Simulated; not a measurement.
**Quasiparticle gap of SnSe (Pnma)**

Wanted: the gap of SnSe (Pnma) with a many-body correction, and the time that it takes.

Main program and level: unnamed code; PBE, then G0W0 on it, plane waves, PAW.

**The experiments to reproduce.**

- Gap 1.07 eV: lowest direct transition E1, y-polarised, valley on Gamma-Y (PR value); photoreflectance, Aspnes fit; 20 K; bulk crystal (exfoliated Bridgman single crystal) (“Linear dichroism of the optical properties of SnS and SnSe van der Waals crystals”, 2024, arxiv:2409.17412).

- Gap 0.99 eV: fundamental indirect gap E0 (VBM on Gamma-X to CBM on Gamma-Y); x-polarised optical absorption, Tauc plot; 20 K; bulk crystal (exfoliated Bridgman single crystal, intrinsic p-type) (“Linear dichroism of the optical properties of SnS and SnSe van der Waals crystals”, 2024, arxiv:2409.17412).

- Gap 0.89 eV: fundamental indirect gap at room temperature; optical absorption; 300 K; bulk crystal (exfoliated Bridgman single crystal) (“Linear dichroism of the optical properties of SnS and SnSe van der Waals crystals”, 2024, arxiv:2409.17412).

- Gap 0.86 eV: band gap at room temperature, lower end of reported range; earlier reports; 300 K; bulk crystal (quoted in “Direct observation of double valence-band extrema and anisotropic effective masses of the thermoelectric material SnSe”, 2017, arxiv:1712.09198).

- Gap 0.923 eV: experimental band gap quoted from earlier work; bulk crystal (literature SnSe) (quoted in “Giant Seebeck effect in Ge-doped SnSe”, 2016, pmc:4890000).

This is a selection; 1 further report is not listed.

## 1. The structure

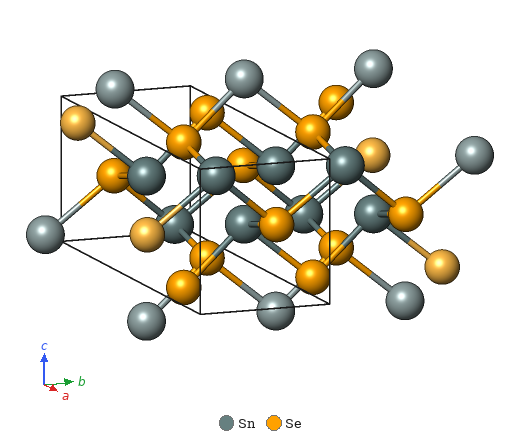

The starting structure, seen slightly off an axis (tin teal, selenium orange). 1×2×1 cells are drawn. Some periodic images of atoms are drawn too.

The start is a cell given as: measured lattice (from a paper), with positions from the Materials Project. The default PAW set here is soft_2. Its files were made with PBE.

## 2. Relaxing the structure

The structure is relaxed first.

This step: DFT, PBE, plane waves, PAW.

Input file input.yaml:

```yaml
crystal:
  lattice:
    - [11.5022, 0.0, 0.0]
    - [0.0, 4.154, 0.0]
    - [0.0, 0.0, 4.4445]
  atoms:
    - { symbol: Sn, position: [0.61878685, 0.75, 0.3765543] }
    - { symbol: Sn, position: [0.88121315, 0.25, 0.8765543] }
    - { symbol: Sn, position: [0.38121315, 0.25, 0.6234457] }
    - { symbol: Sn, position: [0.11878685, 0.75, 0.1234457] }
    - { symbol: Se, position: [0.14855303, 0.25, 0.5091818] }
    - { symbol: Se, position: [0.64855303, 0.25, 0.9908182] }
    - { symbol: Se, position: [0.35144697, 0.75, 0.0091818] }
    - { symbol: Se, position: [0.85144697, 0.75, 0.4908182] }
kpoints:
  mp_grid: { grid: [2, 6, 4] }
hamiltonian:
  xc: pbe
scf:
  occupations: { method: fermi_dirac, width: 0.02 }
relax:
  f_tol: 0.02
  max_steps: 60
```

Launch:

```bash
> dft run input.yaml --threads 3 --pin off --max-ram 92160MiB --backend cuda --events-out ev --progress --plain --runs-dir out --devices 1 --max-vram 13GiB
```

Numbers of over 12 decimals in the logs are rounded to 6 here.

What it wrote:

```text
GPUs: using 1 of 1 available (devices: 1).
Engine: dft, x86_64-unknown-linux-gnu
Pseudopotentials: kind: paw
Pseudopotential: Sn, paw, valence charge 14, recommended cutoff 420 eV (normal), Sn.paw
Pseudopotential: Se, paw, valence charge 16, recommended cutoff 420 eV (normal), Se.paw
Functional definition: PBE
  parameter kappa = 0.804
  parameter beta = 0.066725
  exchange = pbe_x(kappa = kappa, mu = beta*pi^2/3)
  correlation = pbe_c(beta = beta)
device memory: the entry about to start is reckoned to put 3.9 GiB on a device that reports 58.1 GiB free (of which the cap on the GPU budget leaves the run 13.0 GiB)
GPU FFT provider: cuFFT
GPU libraries: cuBLAS 13.8.2, cuFFT 12.4.0, cuSOLVER 12.3.4
Crystal: 8 atoms, lattice volume = 212.359 Å³
Basis set: ecut = 420 eV, 4145 PW (Γ), exchange–correlation on 160×60×60 points (8 copies of the dense FFT grid, shifted against one another)
Bands: 72, of which v1, the nominal top of the filled ones, is band 60 counted from 1 (59 counted from 0)
Symmetry: 8 space group operations
Space group: Pnma (ITA 62), of the structure as read, at distance tolerance 6.0e-5 Å
k-points: 24 of 48
Non-local potential: Sn, projectors of the file, l = 0: 2, l = 1: 2, l = 2: 2, l = 3: 2
Non-local potential: Se, projectors of the file, l = 0: 2, l = 1: 2, l = 2: 3, l = 3: 1
PAW form: soft (Blöchl's): semilocal exchange-correlation on the pseudo side does not see the compensation charge
PAW one-centre angular grid: Sn, 590 points (default); XC on 64 Gauss nodes
PAW one-centre angular grid: Se, 590 points (default); XC on 64 Gauss nodes
Initial density: superposition of atomic densities (neutral atoms: chi_scale 0, normalization atom), corrected by the library's trained network
Initial wavefunctions: pseudopotential atomic-orbital guess
GPU buffer pool allocated for 72000 grid points (all kernels)
GPU transforms: local potential and band sums: pruned to the plane-wave sphere, on 80×27×30
Functional: x = pbe(κ = 0.804, μ = 0.219515), c = pbe(β = 0.066725)
SCF iter   1: F=—  HF=-45976.384205 eV  |F-HF|=—  |Δ(HF+E_count)|=         —  Δρ=1.45e-3  dr2=6.49e-3  ethr=1.77e-3  ⟨swp⟩=6.6  Hψ=6564  notcnv=0  defer=6
preconditioner: auto → Resta (q_TF=auto, 2.481 Å⁻¹)  ε∞=2.8  [insulator: Δε(μ)=1.009 eV  Ē_g=16.854 eV  σ=0.020 eV  W_gap=1.00  n_scr=56 (ndim 8)  ℏωp=22.8 eV  f_vac=0.001  D(μ)=0.00/eV (n_scr^D=0)  ε∞_Penn≈2.8]
SCF iter   2: F=—  HF=-45976.382139 eV  |F-HF|=—  |Δ(HF+E_count)|=   2.07e-3  Δρ=7.06e-4  dr2=1.06e-3  ethr=5.41e-6  ⟨swp⟩=2.1  Hψ=3518  notcnv=0  defer=137
SCF iter   3: F=—  HF=-45976.382374 eV  |F-HF|=—  |Δ(HF+E_count)|=   2.35e-4  Δρ=2.61e-4  dr2=1.20e-4  ethr=8.87e-7  ⟨swp⟩=2.2  Hψ=2688  notcnv=0  defer=137
SCF iter   4: F=—  HF=-45976.382425 eV  |F-HF|=—  |Δ(HF+E_count)|=   5.08e-5  Δρ=9.53e-5  dr2=1.72e-5  ethr=1.00e-7  ⟨swp⟩=2.0  Hψ=3030  notcnv=0  defer=137
iter 5 did not close the SCF: its close was put off for the readings that it lacked (scf_convergence_deferred on its scf_iter line)
SCF iter   5: F=-45976.382434 eV  HF=-45976.382434 eV  |F-HF|=3.56e-7  |Δ(HF+E_count)|=   9.27e-6  Δρ=1.89e-5  dr2=7.53e-7  ethr=1.44e-8  ⟨swp⟩=2.0  Hψ=2551  notcnv=0  defer=137
SCF iter   6: F=-45976.382434 eV  HF=-45976.382434 eV  |F-HF|=1.14e-7  |Δ(HF+E_count)|=   2.52e-8  Δρ=7.83e-6  dr2=1.02e-7  ethr=6.28e-10  ⟨swp⟩=2.0  Hψ=5806  notcnv=0
SCF 1 converged in 6 iterations: F = -45976.382434 eV  dr2 = 1.02e-7
  greatest PAW one-centre occupation: 1.000 electrons in one spin orbital (limit 2), on the Se atom at site 7 (counted from 0), in its partial waves of l = 2
relax step   1: F+E_penalty+E_count = -45976.38243430 eV  Δ(F+E_penalty+E_count) = +0.000e0 eV  max|allowed force component| = 5.363e-1 eV/Å  Δτ_max = 0.0000 Å  (6 SCF iters, dr2 threshold 1.00e-5 eV, accepted)
[...]
relax step   2: F+E_penalty+E_count = -45976.43548270 eV  Δ(F+E_penalty+E_count) = -5.305e-2 eV  max|allowed force component| = 5.107e-1 eV/Å  Δτ_max = 0.1921 Å  (6 SCF iters, dr2 threshold 1.80e-5 eV, accepted)
[...]
relax step   3: F+E_penalty+E_count = -45976.56582244 eV  Δ(F+E_penalty+E_count) = -1.303e-1 eV  max|allowed force component| = 1.315e-1 eV/Å  Δτ_max = 0.0968 Å  (6 SCF iters, dr2 threshold 1.63e-5 eV, accepted)
[...]
relax step   4: F+E_penalty+E_count = -45976.57315799 eV  Δ(F+E_penalty+E_count) = -7.336e-3 eV  max|allowed force component| = 5.218e-2 eV/Å  Δτ_max = 0.0409 Å  (6 SCF iters, dr2 threshold 1.15e-6 eV, accepted)
[...]
relax step   5: F+E_penalty+E_count = -45976.57496672 eV  Δ(F+E_penalty+E_count) = -1.809e-3 eV  max|allowed force component| = 1.038e-2 eV/Å  Δτ_max = 0.0176 Å  (6 SCF iters, accepted)
SCF converged after 6 iterations
Free energy (F): -45976.574967 eV
Harris-Foulkes:  -45976.574967 eV  (|F-HF|=1.38e-10)
Internal energy: -45976.574967 eV  (E = F + TS)
E sigma→0 (E₀):  -45976.574967 eV
Fermi energy:    9.262876 eV
--- Per-component energies (eV) ---
  E_band       = -1870.074989
  E_kinetic    = 1216.784842
  E_local      = -13186.814872  (includes V_loc(G=0)·N_el)
  E_nonlocal   = -2513.895734
  E_hartree    = 6960.747609
  E_xc         = -1950.352254
  E_vxc        = -779.836024  (∫ρ·V_xc dr)
  E_paw        = -24179.766713  (= ΣΔE_a)
  E_vpaw       = -527.807229  (= ΣTr[D̂ρ^β])
  E_aug_tail   = -0.002343  (compensation charges beyond the density's cutoff)
  E_ewald      = -12323.275502
  E_smearing   = -0.000000  (= −TS)
  E_closure    = -0.000000  (closes the sum)
  Σ components = -45976.574967   (vs F -45976.574967, Δ=0.00e0)
--- Forces (eV/Å), atoms counted from 1 ---
  atom   1  Sn     0.00367617     0.00000000     0.01037960
  atom   2  Sn    -0.00367617     0.00000000     0.01037960
  atom   3  Sn    -0.00367617    -0.00000000    -0.01037960
  atom   4  Sn     0.00367617    -0.00000000    -0.01037960
  atom   5  Se     0.00154479     0.00000000     0.00424921
  atom   6  Se     0.00154479    -0.00000000    -0.00424921
  atom   7  Se    -0.00154479     0.00000000     0.00424921
  atom   8  Se    -0.00154479    -0.00000000    -0.00424921
  max |Σ_I F_I| component: 3.47e-18 eV/Å
--- Relaxed structure (5 steps of the walk, 5 accepted, 0 SCFs on fresh bases) ---
  F+E_penalty+E_count = -45976.57496672 eV   max|allowed force component| = 1.038e-2 eV/Å
  atoms:
    - { symbol: Sn, position: [0.618091, 0.750000, 0.397535] }
    - { symbol: Sn, position: [0.881909, 0.250000, 0.897535] }
    - { symbol: Sn, position: [0.381909, 0.250000, 0.602465] }
    - { symbol: Sn, position: [0.118091, 0.750000, 0.102465] }
    - { symbol: Se, position: [0.143353, 0.250000, 0.523205] }
    - { symbol: Se, position: [0.643353, 0.250000, 0.976795] }
    - { symbol: Se, position: [0.356647, 0.750000, 0.023205] }
    - { symbol: Se, position: [0.856647, 0.750000, 0.476795] }
```

Elapsed: 6.9 s, on 1 × NVIDIA H100 80GB HBM3 (shared by 6 runs) with 3 threads of AMD EPYC 7R13 (Zen 3), shared host; peak memory 1 GiB; 12 s of CPU time.

Relaxation path:

```csv
step,energy less that of the first step (eV),largest force component (eV/Å)
1,0.0000,0.5363
2,-0.0530,0.5107
3,-0.1834,0.1315
4,-0.1907,0.0522
5,-0.1925,0.0104
```

The run keeps the 8 symmetry operations that it works with, so distortions that break them were not tested.

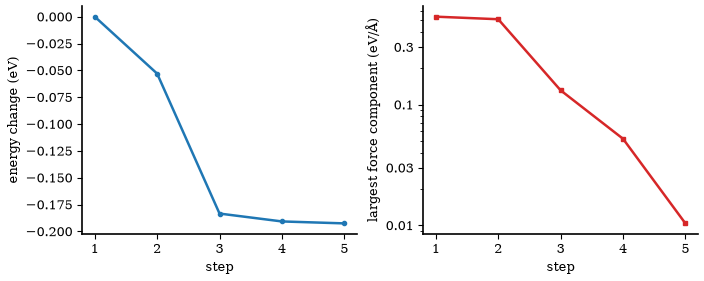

Energy and largest force along the relaxation.

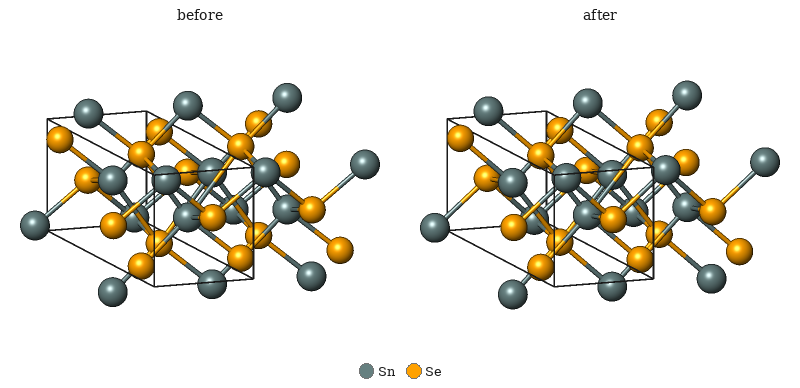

The structure before and after the relaxation, drawn at the same scale.

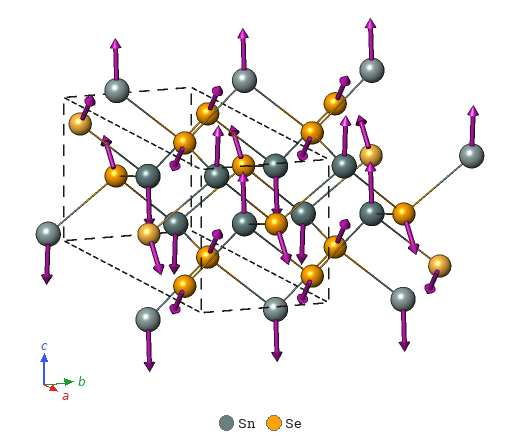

Displacements in the relaxation, exaggerated; the longest in the cell stands for 0.09 Å. 1×2×1 cells are drawn. Some periodic images of atoms are drawn too.

The atoms that moved most (Å):

```
atom      dx     dy      dz  length
 Sn3   0.008  0.000  -0.093   0.094
 Sn1  -0.008  0.000   0.093   0.094
 Sn4  -0.008  0.000  -0.093   0.094
 Sn2   0.008  0.000   0.093   0.094
 Se7   0.060  0.000   0.062   0.086
 Se5  -0.060  0.000   0.062   0.086
 Se6  -0.060  0.000  -0.062   0.086
 Se8   0.060  0.000  -0.062   0.086
```

## 3. Bands along the symmetry lines

Levels along a band path and on the mesh show where this functional puts the band edges.

Input file input.yaml:

```yaml
crystal:
  lattice:
    - [11.5022, 0.0, 0.0]
    - [0.0, 4.154, 0.0]
    - [0.0, 0.0, 4.4445]
  atoms:
    - { symbol: Sn, position: [0.6180906623, 0.75, 0.397535038] }
    - { symbol: Sn, position: [0.8819093377, 0.25, 0.897535038] }
    - { symbol: Sn, position: [0.3819093377, 0.25, 0.602464962] }
    - { symbol: Sn, position: [0.1180906623, 0.75, 0.102464962] }
    - { symbol: Se, position: [0.1433532693, 0.25, 0.5232051378] }
    - { symbol: Se, position: [0.6433532693, 0.25, 0.9767948622] }
    - { symbol: Se, position: [0.3566467307, 0.75, 0.0232051378] }
    - { symbol: Se, position: [0.8566467307, 0.75, 0.4767948622] }
kpoints:
  mp_grid: { grid: [2, 6, 6] }
  band_path:
    path:
      - [[0.0, 0.0, 0.0], [0.5, 0.0, 0.0], [0.5, 0.5, 0.0], [0.0, 0.5, 0.0], [0.0, 0.0, 0.0], [0.0, 0.0, 0.5], [0.5, 0.0, 0.5], [0.5, 0.5, 0.5], [0.0, 0.5, 0.5], [0.0, 0.0, 0.5]]
      - [[0.5, 0.0, 0.0], [0.5, 0.0, 0.5]]
      - [[0.0, 0.5, 0.0], [0.0, 0.5, 0.5]]
      - [[0.5, 0.5, 0.0], [0.5, 0.5, 0.5]]
    npoints: 10
hamiltonian:
  xc: pbe
scf:
  occupations: { method: fermi_dirac, width: 0.02 }
  n_extra_bands: 6
output:
  eigenvalues: true
  forces: true
  stress: true
  write_density: true
  write_potential: true
  elf: true
  volumetric_format: npy
```

What it wrote:

```text
[...]
GPUs: using 1 of 1 available (devices: 1).
[...]
GPU FFT provider: cuFFT
GPU libraries: cuBLAS 13.8.2, cuFFT 12.4.0, cuSOLVER 12.3.4
Crystal: 8 atoms, lattice volume = 212.359 Å³
Basis set: ecut = 420 eV, 4145 PW (Γ), exchange–correlation on 160×60×60 points (8 copies of the dense FFT grid, shifted against one another)
Bands: 66, of which v1, the nominal top of the filled ones, is band 60 counted from 1 (59 counted from 0)
Symmetry: 8 space group operations
[...]
k-points: 32 of 72
[...]
GPU buffer pool allocated for 72000 grid points (all kernels)
[...]
SCF iter   1: F=—  HF=-45976.562002 eV  |F-HF|=—  |Δ(HF+E_count)|=         —  Δρ=1.32e-3  dr2=3.79e-3  ethr=1.77e-3  ⟨swp⟩=6.3  Hψ=8125  notcnv=0
[...]
SCF iter   7: F=-45976.560913 eV  HF=-45976.560913 eV  |F-HF|=1.38e-9  |Δ(HF+E_count)|=   1.37e-7  Δρ=1.79e-6  dr2=5.88e-9  ethr=8.33e-11  ⟨swp⟩=14.9  Hψ=20793  notcnv=0
SCF 1 converged in 7 iterations: F = -45976.560913 eV  dr2 = 5.88e-9
[...]
NSCF: frozen V_eff on 124 k-points
SCF converged after 7 iterations
Free energy (F): -45976.560913 eV
[...]
Internal energy: -45976.560913 eV  (E = F + TS)
E sigma→0 (E₀):  -45976.560913 eV
Entropy (-TS):   -0.000000 eV (-0.000 meV/atom)
Fermi energy:    9.361114 eV
[...]
--- Forces (eV/Å), atoms counted from 1 ---
  atom   1  Sn    -0.00982839     0.00000000     0.00324096
  atom   2  Sn     0.00982839     0.00000000     0.00324096
  atom   3  Sn     0.00982839    -0.00000000    -0.00324096
  atom   4  Sn    -0.00982839    -0.00000000    -0.00324096
  atom   5  Se    -0.01001058     0.00000000    -0.00663121
  atom   6  Se    -0.01001058    -0.00000000     0.00663121
  atom   7  Se     0.01001058     0.00000000    -0.00663121
  atom   8  Se     0.01001058    -0.00000000     0.00663121
  max |Σ_I F_I| component: 6.94e-18 eV/Å
--- Stress (GPa, compression-positive) ---
        2.294178      -0.000000      -0.000000
       -0.000000       2.135887      -0.000000
       -0.000000      -0.000000       1.835860
  P = ⅓ Tr σ = 2.0886 GPa (20.886 kbar)
--- Band table (eV; the first three rows and the last of 32) ---
  k-point 0: bands = [... 56 lower, 7.5417, 7.8776, 8.3574, 8.5674, 9.7444, 11.9964, 12.1859, 12.1984, ... 2 higher]
  k-point 1: bands = [... 56 lower, 7.6074, 8.0915, 8.3744, 8.5876, 9.8177, 11.1335, 11.8448, 12.0129, ... 2 higher]
  k-point 2: bands = [... 56 lower, 7.9005, 8.4320, 8.6082, 9.1332, 9.9954, 10.4219, 10.6585, 10.8320, ... 2 higher]
  k-point 31: bands = [... 56 lower, 7.5375, 7.5375, 7.5375, 7.5375, 11.5428, 11.5428, 11.5428, 11.5428, ... 2 higher]
```

The job ended after 7.3 s (1 × NVIDIA H100 80GB HBM3 (shared by 6 runs) with 3 threads; peak memory 1.2 GiB; 11 s of CPU time).

Reading the cycles: dr2 is the Hartree energy of the density residual (eV), the measure of convergence; HF is the Harris–Foulkes estimate of the energy, which meets the free energy F at convergence.

Numbers from this step:

```
pressure             : 2.089 GPa
filled bands         : 60
gap                  : 0.4534 eV
valence top at       : k = (0.000, 0.000, 0.350)
conduction bottom at : k = (0.000, 0.333, 0.000)
least direct gap     : 0.6544 eV
```

Over mesh and path the gap is 0.453 eV, from k = (0.000, 0.000, 0.350) to k = (0.000, 0.333, 0.000). The least direct gap found is 0.654 eV, at k = (0.000, 0.333, 0.000).

Electronic bands along the path, in eV, zero at the top of the highest nominally filled band:

```
    point  band 57  band 58  band 59  band 60  band 61  band 62  band 63  band 64
        Γ    -1.59    -1.26    -0.78    -0.57     0.61     2.86     3.05     3.06
        X    -1.88    -1.88    -0.61    -0.61     2.54     2.54     2.69     2.69
        S    -1.04    -1.04    -1.04    -1.04     1.36     1.36     1.36     1.36
        Y    -1.03    -1.03    -0.80    -0.80     0.92     0.92     1.30     1.30
        Γ    -1.59    -1.26    -0.78    -0.57     0.61     2.86     3.05     3.06
        Z    -0.82    -0.82    -0.25    -0.25     1.22     1.22     1.57     1.57
        U    -0.48    -0.48    -0.24    -0.24     1.17     1.17     1.62     1.62
        R    -1.60    -1.60    -1.60    -1.60     2.41     2.41     2.41     2.41
        T    -2.37    -2.37    -1.49    -1.49     2.58     2.58     3.00     3.00
        Z    -0.82    -0.82    -0.25    -0.25     1.22     1.22     1.57     1.57
jump to X    -1.88    -1.88    -0.61    -0.61     2.54     2.54     2.69     2.69
        U    -0.48    -0.48    -0.24    -0.24     1.17     1.17     1.62     1.62
jump to Y    -1.03    -1.03    -0.80    -0.80     0.92     0.92     1.30     1.30
        T    -2.37    -2.37    -1.49    -1.49     2.58     2.58     3.00     3.00
jump to S    -1.04    -1.04    -1.04    -1.04     1.36     1.36     1.36     1.36
        R    -1.60    -1.60    -1.60    -1.60     2.41     2.41     2.41     2.41
```

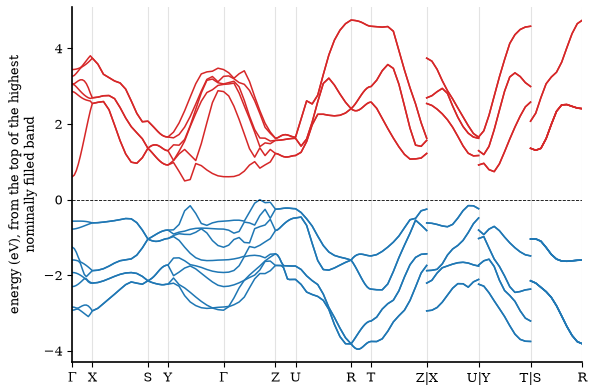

Electronic bands along the path; lines of filled and empty bands in two colours.

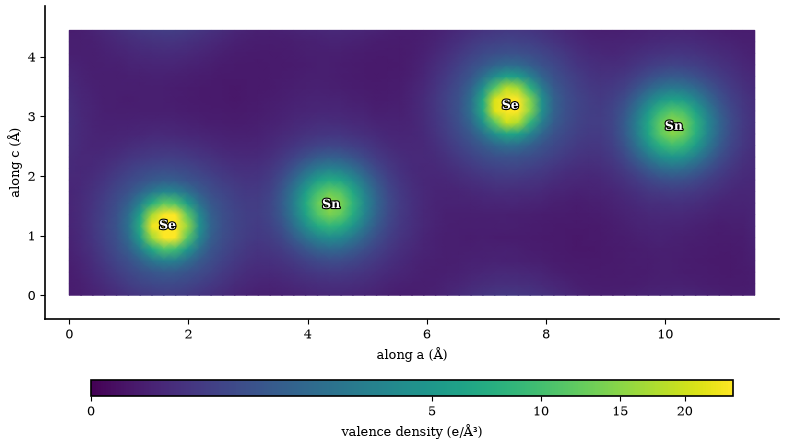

Valence density in the ac plane at fractional y = 0.250, with atoms of Sn and Se within 0.2 Å of it. It is the smooth field of the valence electrons, not physical close to the nuclei. The map starts off the cell's origin, so that atoms lie inside it. The colour scale is stretched toward low values.

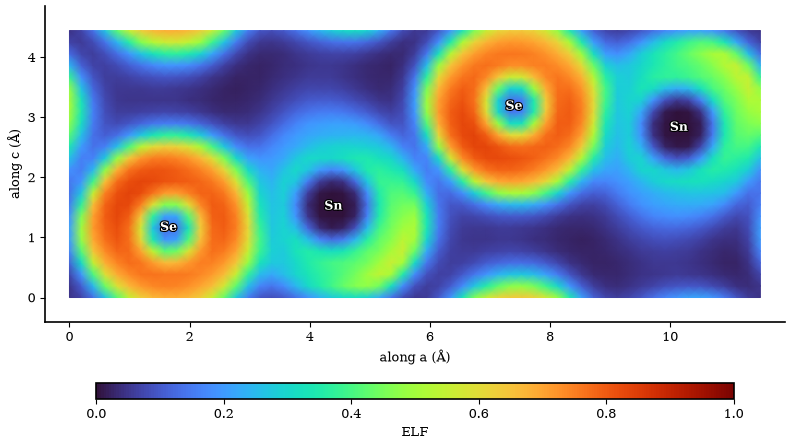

ELF in the ac plane at fractional y = 0.250, with atoms of Sn and Se within 0.2 Å of it. It is the smooth field of the valence electrons, not physical close to the nuclei. The map starts off the cell's origin, so that atoms lie inside it.

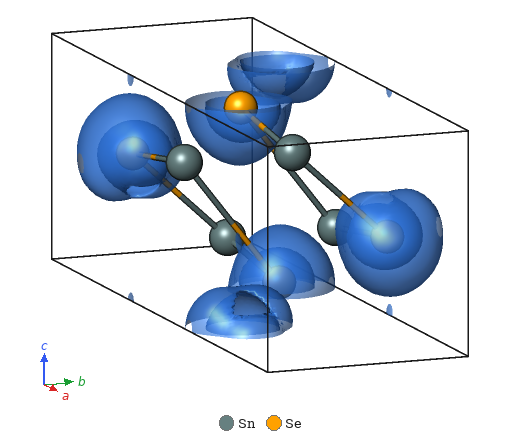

Surface of ELF = 0.76.

(Continued in part 2 of 3.)

[Paths, hosts, dates, memory and timing lines, banners, echoed tables and standing remarks are left out of the program output.]

[Logs are printed without paths, hosts, clocks, repeated set-up lines and the standing remarks that a program may print on its own settings, such as how far it seeks lower states.]

[Runs of the session that timed out or met a known fault of the program may be left out.]

[Cells called generated may have been cut or substituted from an entry of the Crystallography Open Database or the Materials Project.]

[Hosts, paths, dates, database ids (printed as entryN), source tags and the programs' standing remarks are cut or masked in the printed files.]

[Where an RPA ε∞ is given, it is that of the G0W0 mesh and is not shown converged in it. Names of k-points follow the symmetry that the program found, which can be lower than the space group named. Band edges on a path are those of the sampled points; other points can move an edge, and change direct to indirect where valleys lie close.]

[Hybrid gaps are those of their k-mesh and are not shown converged in it.]
